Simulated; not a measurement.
# Phonon dispersion of Re

Re (space group Fm3̄m, No. 225), a = 3.858 Å. The phonons were computed with LDA by density-functional perturbation theory on 4 × 4 × 4 wavevectors (a plane-wave cutoff of 816 eV and 16 × 16 × 16 k-points). The density of states beside it is slightly smoothed.

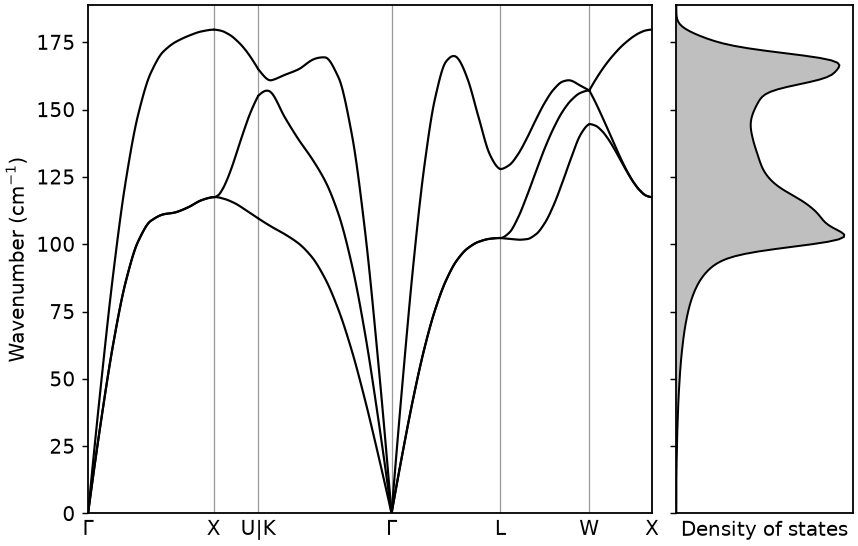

There is one atom in the primitive cell, so all three branches are acoustic. The highest frequency on these lines is 180 cm⁻¹, at X. At 300 K the thermal energy kT corresponds to 209 cm⁻¹; the harmonic heat capacity then reaches 97 % of the classical 3R per mole of atoms.

| point | frequencies (cm⁻¹) |
| --- | --- |
| Γ | 0.0 (3×) |
| X | 118 (2×), 180 |
| U, K | 110, 155, 165 |
| L | 102 (2×), 128 |
| W | 145, 157 (2×) |

Re normally takes another structure (P6₃/mmc).

The underlying crystal structure is not the ambient form of Re, or its cell was measured under non-ambient conditions.

Measured cost: 44 s on 8 threads of AMD EPYC 7R43 (Zen 3), shared host (DFPT phonons, LDA, Re, 1 atom, k-mesh 16×16×16, cutoff 816.3 eV, q-mesh 4×4×4).
